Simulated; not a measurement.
# C3H7GaO: single points with varied inputs

How do the results and run time of C3H7GaO respond when the settings are drawn wide?

Computed with an electronic-structure code, Gaussian basis. Level: the settings change from run to run.

## Step 1: The geometry

The geometry comes from an earlier relaxation with PBE0-D4 in a triple-zeta def2 set; it is a stationary point, not always the lowest conformer.

SMILES `C=C(O)[CH2][GaH2]`, 12 atoms, charge 0, spin multiplicity 1.

Atoms are counted from 1 here; the program's logs count them from 0.

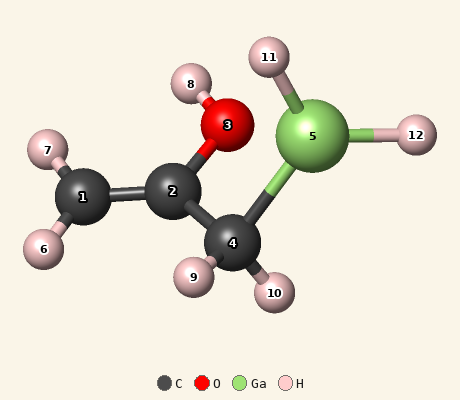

The structure; carbon dark grey, oxygen red, gallium green, hydrogen pink; atoms are numbered from 1 in the order of the file.

## Step 2: HF/def2-SVPD

This run has relativity set to scalar.

The input, in.yaml:

```yaml
crystal:
  periodic: [false, false, false]
  atoms:
    - {symbol: C, position_ang: [0.919145, 0.547710, 1.588952]}
    - {symbol: C, position_ang: [0.483649, 0.298845, 0.360265]}
    - {symbol: O, position_ang: [1.065053, -0.666456, -0.455645]}
    - {symbol: C, position_ang: [-0.689700, 0.824346, -0.368764]}
    - {symbol: Ga, position_ang: [-1.164032, -0.902822, -1.277950]}
    - {symbol: H, position_ang: [0.438145, 1.306339, 2.188949]}
    - {symbol: H, position_ang: [1.752526, 0.008411, 2.025565]}
    - {symbol: H, position_ang: [1.766189, -1.137881, 0.006757]}
    - {symbol: H, position_ang: [-1.416185, 1.285960, 0.296056]}
    - {symbol: H, position_ang: [-0.386722, 1.543805, -1.134451]}
    - {symbol: H, position_ang: [-1.720651, -2.075761, -0.391738]}
    - {symbol: H, position_ang: [-1.047408, -1.032507, -2.837987]}
basis:
  gaussian: {orbitals: def2-SVPD}
hamiltonian: {xc: {name: HF}, pseudopotentials: {relativity: scalar}}
```

Run with:

```
dft run in.yaml --threads 4 --pin off --events-out ev --progress --plain --max-ram 10444MiB
```

What it wrote:

```text
Functional definition: HF
  name "HF"
  cite "Fock, Z. Phys. 61, 126 (1930) doi:10.1007/BF01340294"
  parent pbe
  exchange = exact_x
  correlation = 0
1825 factors; their error is unknown
mean field evaluation 1: about -57969.8802 eV, gradient 3.5e1 eV
mean field evaluation 2: about -57972.6909 eV, gradient 1.5e1 eV
mean field evaluation 4: about -57973.1789 eV, gradient 1.2e0 eV
mean field evaluation 8: about -57974.1476 eV, gradient 5.3e-1 eV
mean field -57974.14794569 eV, -2130.5106407153 hartree, gradient 2.4e-5 eV, S^2 0.000000; 0 other end points of the search recorded, 0 dependent functions left out
reference -57974.14794569 eV, -2130.5106407153 hartree; 32, 32 occupied and 145, 145 virtual orbitals, 1825 factors
Total energy: -57974.14794569 eV, -2130.5106407153 hartree
Relativity: scalar
```

Run time: 0.7 s. Hardware: 4 threads of Intel Xeon Platinum 8488C, shared host; peak memory 0.4 GiB.

## Step 3: BLYP/def2-TZVP

Options: unrestricted orbitals, a point charge of 2.00 e beside it.

Edit in.yaml of step 2 so:

```diff
@@ -16,3 +16,5 @@
 basis:
-  gaussian: {orbitals: def2-SVPD}
-hamiltonian: {xc: {name: HF}, pseudopotentials: {relativity: scalar}}
+  gaussian: {orbitals: def2-TZVP, point_charges: [{charge: 2.00, position_ang: [5.490, 0.510, -0.982]}]}
+magnetization: {spin_polarized: true, initial_magnetization: 0}
+hamiltonian: {xc: {name: BLYP}}
+output: {forces: true}
```

The command is unchanged.

What it wrote (excerpt; [...] marks lines left out):

```text
Functional definition: BLYP
  name "BLYP"
  cite "Becke, Phys. Rev. A 38, 3098 (1988) doi:10.1103/PhysRevA.38.3098"
  cite "Lee, Yang & Parr, Phys. Rev. B 37, 785 (1988) doi:10.1103/PhysRevB.37.785"
[...]
1367 factors; their error is unknown
[...]
mean field -57651.06898148 eV, -2118.6377077713 hartree, gradient 9.1e-6 eV, S^2 0.000000; 0 other end points of the search recorded, 0 dependent functions left out
[...]
reference -57651.06937897 eV, -2118.6377223789 hartree; 32, 32 occupied and 182, 182 virtual orbitals, 1367 factors
Total energy: -57651.06937897 eV, -2118.6377223789 hartree
Atom 0 at     0.919145     0.547710     1.588952 Å, force     0.458290     0.276482     0.380151 eV/Å
Atom 1 at     0.483649     0.298845     0.360265 Å, force    -0.718125     0.919400     0.167358 eV/Å
Atom 2 at     1.065053    -0.666456    -0.455645 Å, force     0.947078    -0.417108    -1.112432 eV/Å
Atom 3 at    -0.689700     0.824346    -0.368764 Å, force     0.127273     0.235422     0.117619 eV/Å
Atom 4 at    -1.164032    -0.902822    -1.277950 Å, force    -0.947542    -0.556129    -0.409729 eV/Å
Atom 5 at     0.438145     1.306339     2.188949 Å, force    -0.027882     0.083057     0.171589 eV/Å
Atom 6 at     1.752526     0.008411     2.025565 Å, force     0.087442    -0.256664     0.270562 eV/Å
Atom 7 at     1.766189    -1.137881     0.006757 Å, force     0.133161    -0.602618     0.545062 eV/Å
Atom 8 at    -1.416185     1.285960     0.296056 Å, force    -0.128413     0.055084     0.068873 eV/Å
Atom 9 at    -0.386722     1.543805    -1.134451 Å, force    -0.026799     0.127255    -0.149886 eV/Å
Atom 10 at    -1.720651    -2.075761    -0.391738 Å, force     0.070000    -0.010269     0.068308 eV/Å
Atom 11 at    -1.047408    -1.032507    -2.837987 Å, force     0.143570     0.051415    -0.098052 eV/Å
Dipole moment:    -0.270512     0.004599     0.200860 e Å
```

Run time: 2.1 s. Hardware: 4 threads of Intel Xeon Platinum 8488C, shared host; peak memory 0.35 GiB.

Largest force 1.519 eV/Å, dipole 1.62 D, ⟨S²⟩ 0.000.

## Step 4: CCSD(T)/cc-pVDZ

This run has atoms shaken by 0.03 Å, density fitting with def2-universal-jkfit, relativity set to none, high accuracy.

The input, in.yaml:

```yaml
crystal:
  periodic: [false, false, false]
  atoms:
    - {symbol: C, position_ang: [0.884822, 0.588164, 1.566379]}
    - {symbol: C, position_ang: [0.438143, 0.311038, 0.391937]}
    - {symbol: O, position_ang: [1.052984, -0.649537, -0.449330]}
    - {symbol: C, position_ang: [-0.743356, 0.854289, -0.372056]}
    - {symbol: Ga, position_ang: [-1.153789, -0.917083, -1.276256]}
    - {symbol: H, position_ang: [0.485847, 1.266252, 2.211897]}
    - {symbol: H, position_ang: [1.691751, 0.002343, 2.029511]}
    - {symbol: H, position_ang: [1.747308, -1.151316, 0.019381]}
    - {symbol: H, position_ang: [-1.478767, 1.327191, 0.309773]}
    - {symbol: H, position_ang: [-0.433359, 1.548960, -1.152641]}
    - {symbol: H, position_ang: [-1.759401, -2.122336, -0.390670]}
    - {symbol: H, position_ang: [-1.025109, -1.075129, -2.872818]}
basis:
  gaussian: {orbitals: cc-pVDZ, fitting: {mean_field: def2-universal-jkfit}}
hamiltonian: {xc: {name: HF}, pseudopotentials: {relativity: none}}
correlation: {method: ccsd_t}
accuracy: high
```

The command is unchanged.

What it wrote (excerpt; [...] marks lines left out):

```text
Functional definition: HF
  name "HF"
  cite "Fock, Z. Phys. 61, 126 (1930) doi:10.1007/BF01340294"
  parent pbe
[...]
694 factors; integrals over basis functions are off by at most 3.8e-1 eV
[...]
mean field -57571.72120342 eV, -2115.7217307113 hartree, gradient 1.9e-8 eV, S^2 0.000000; 0 other end points of the search recorded, 0 dependent functions left out
13 core orbitals not correlated: weight in the atoms' cores, before any rotation towards them, 1.000 or more for the frozen orbitals, at most 0.000 for the correlated occupied ones
reference -57571.72120342 eV, -2115.7217307113 hartree; 19, 19 occupied and 86, 86 virtual orbitals, 694 factors
second order -18.65517001 eV of doubles, -0.00000000 eV of singles
cycle   1  -19.37545021 eV  change   -7.2e-1 eV  update   1.0e-1
[...]
cycle  22  -20.06457455 eV  change  -8.4e-10 eV  update   1.2e-9
perturbative correction -0.65493772 eV, -0.0240685173 hartree
Total energy: -57592.44071569 eV, -2116.4831587432 hartree
```

It took 11 s on 4 threads of Intel Xeon Platinum 8488C, shared host; peak memory 0.8 GiB.

T1 0.011.

## Step 5: r2SCANh/STO-3G

Options: D4 dispersion, high accuracy.

The input, in.yaml:

```yaml
crystal:
  periodic: [false, false, false]
  atoms:
    - {symbol: C, position_ang: [0.919145, 0.547710, 1.588952]}
    - {symbol: C, position_ang: [0.483649, 0.298845, 0.360265]}
    - {symbol: O, position_ang: [1.065053, -0.666456, -0.455645]}
    - {symbol: C, position_ang: [-0.689700, 0.824346, -0.368764]}
    - {symbol: Ga, position_ang: [-1.164032, -0.902822, -1.277950]}
    - {symbol: H, position_ang: [0.438145, 1.306339, 2.188949]}
    - {symbol: H, position_ang: [1.752526, 0.008411, 2.025565]}
    - {symbol: H, position_ang: [1.766189, -1.137881, 0.006757]}
    - {symbol: H, position_ang: [-1.416185, 1.285960, 0.296056]}
    - {symbol: H, position_ang: [-0.386722, 1.543805, -1.134451]}
    - {symbol: H, position_ang: [-1.720651, -2.075761, -0.391738]}
    - {symbol: H, position_ang: [-1.047408, -1.032507, -2.837987]}
basis:
  gaussian: {orbitals: STO-3G}
hamiltonian: {xc: {name: r2SCANh}, dispersion: d4}
accuracy: high
output: {forces: true}
```

The command is unchanged.

What it wrote (excerpt; [...] marks lines left out):

```text
Functional definition: r2SCANh
  name "r2SCANh"
  cite "Bursch, Neugebauer, Ehlert & Grimme, J. Chem. Phys. 156, 134105 (2022) doi:10.1063/5.0086040"
  cite "Furness, Kaplan, Ning, Perdew & Sun, J. Phys. Chem. Lett. 11, 8208 (2020) doi:10.1021/acs.jpclett.0c02405"
  cite "Furness, Kaplan, Ning, Perdew & Sun, J. Phys. Chem. Lett. 11, 9248 (2020) doi:10.1021/acs.jpclett.0c03077"
  parent r2scan
[...]
886 factors; integrals over basis functions are off by at most 4.5e-9 eV
[...]
mean field -56965.73627755 eV, -2093.4521954371 hartree, gradient 3.0e-8 eV, S^2 0.000000; 6 other end points of the search recorded, 0 dependent functions left out
[...]
reference -56965.73627807 eV, -2093.4521954563 hartree; 32, 32 occupied and 13, 13 virtual orbitals, 886 factors
Total energy: -56965.80567728 eV, -2093.4547458301 hartree
[...]
Atom 2 at     1.065053    -0.666456    -0.455645 Å, force    -2.869206     0.165252    -3.581603 eV/Å
Atom 3 at    -0.689700     0.824346    -0.368764 Å, force    -1.417828    -2.100445    -2.111351 eV/Å
Atom 4 at    -1.164032    -0.902822    -1.277950 Å, force     0.246570    -0.553170    -0.081581 eV/Å
Atom 5 at     0.438145     1.306339     2.188949 Å, force    -0.094554     0.202036     0.227376 eV/Å
Atom 6 at     1.752526     0.008411     2.025565 Å, force     0.194577    -0.110544     0.133762 eV/Å
Atom 7 at     1.766189    -1.137881     0.006757 Å, force     1.937431    -1.527081     1.707924 eV/Å
Atom 8 at    -1.416185     1.285960     0.296056 Å, force    -0.149692     0.057942     0.135439 eV/Å
Atom 9 at    -0.386722     1.543805    -1.134451 Å, force     0.055271     0.348666     0.036755 eV/Å
Atom 10 at    -1.720651    -2.075761    -0.391738 Å, force     1.348907     2.299164    -1.577401 eV/Å
Atom 11 at    -1.047408    -1.032507    -2.837987 Å, force     0.045996     0.301350     3.147907 eV/Å
Dipole moment:     0.469611    -0.042309     0.257699 e Å
```

Run time: 2.8 s. Hardware: 4 threads of Intel Xeon Platinum 8488C, shared host; peak memory 0.26 GiB.

Largest force 4.592 eV/Å, dipole 2.58 D.

## Step 6: B2PLYP/6-31G*

This run has atoms shaken by 0.08 Å, relativity set to scalar, high accuracy.

The input, in.yaml:

```yaml
crystal:
  periodic: [false, false, false]
  atoms:
    - {symbol: C, position_ang: [0.883358, 0.507520, 1.577940]}
    - {symbol: C, position_ang: [0.474239, 0.441720, 0.293919]}
    - {symbol: O, position_ang: [1.081847, -0.695544, -0.417766]}
    - {symbol: C, position_ang: [-0.607915, 0.851366, -0.505533]}
    - {symbol: Ga, position_ang: [-1.211640, -1.030212, -1.329895]}
    - {symbol: H, position_ang: [0.401039, 1.351306, 2.168533]}
    - {symbol: H, position_ang: [1.804921, 0.022192, 2.029748]}
    - {symbol: H, position_ang: [1.700699, -1.151225, 0.037576]}
    - {symbol: H, position_ang: [-1.530543, 1.123969, 0.350384]}
    - {symbol: H, position_ang: [-0.396711, 1.629683, -1.110894]}
    - {symbol: H, position_ang: [-1.849183, -2.063331, -0.515352]}
    - {symbol: H, position_ang: [-1.184351, -1.033317, -2.827941]}
basis:
  gaussian: {orbitals: "6-31G*"}
hamiltonian: {xc: {name: B2PLYP}, pseudopotentials: {relativity: scalar}}
accuracy: high
output: {forces: true}
```

Same command.

What it wrote (excerpt; [...] marks lines left out):

```text
Functional definition: B2PLYP
  name "B2PLYP"
  cite "Grimme, J. Chem. Phys. 124, 034108 (2006) doi:10.1063/1.2148954"
  cite "Becke, Phys. Rev. A 38, 3098 (1988) doi:10.1103/PhysRevA.38.3098"
  cite "Lee, Yang & Parr, Phys. Rev. B 37, 785 (1988) doi:10.1103/PhysRevB.37.785"
[...]
2478 factors; integrals over basis functions are off by at most 4.7e-9 eV
[...]
mean field -58033.61229665 eV, -2132.6959153067 hartree, gradient 2.4e-8 eV, S^2 0.000000; 0 other end points of the search recorded, 0 dependent functions left out
13 core orbitals not correlated: weight in the atoms' cores, before any rotation towards them, 1.000 or more for the frozen orbitals, at most 0.000 for the correlated occupied ones
reference -58033.61232615 eV, -2132.6959163908 hartree; 19, 19 occupied and 77, 77 virtual orbitals, 2478 factors
second order -27.40661782 eV of doubles, -0.00000000 eV of singles
[...]
Atom 2 at     1.081847    -0.695544    -0.417766 Å, force    -3.926072     2.996160    -3.553121 eV/Å
Atom 3 at    -0.607915     0.851366    -0.505533 Å, force    -5.821093    -2.114923     3.968409 eV/Å
Atom 4 at    -1.211640    -1.030212    -1.329895 Å, force     1.433029     2.772802     0.194035 eV/Å
Atom 5 at     0.401039     1.351306     2.168533 Å, force     0.857658    -1.272742    -0.465234 eV/Å
Atom 6 at     1.804921     0.022192     2.029748 Å, force    -1.481726     0.442555    -0.818716 eV/Å
Atom 7 at     1.700699    -1.151225     0.037576 Å, force     3.473117    -2.269420     2.926792 eV/Å
Atom 8 at    -1.530543     1.123969     0.350384 Å, force     2.470239    -0.148948    -2.703240 eV/Å
Atom 9 at    -0.396711     1.629683    -1.110894 Å, force     0.307303     2.688457    -2.378150 eV/Å
Atom 10 at    -1.849183    -2.063331    -0.515352 Å, force    -0.600880    -1.133584     1.141702 eV/Å
Atom 11 at    -1.184351    -1.033317    -2.827941 Å, force     0.106811    -0.190092    -1.128554 eV/Å
Dipole moment:     0.166547    -0.045022     0.218774 e Å
```

It took 7.5 s on 4 threads of Intel Xeon Platinum 8488C, shared host; peak memory 0.61 GiB.

Largest force 7.356 eV/Å, dipole 1.34 D.

(Continued in part 2 of 2.)
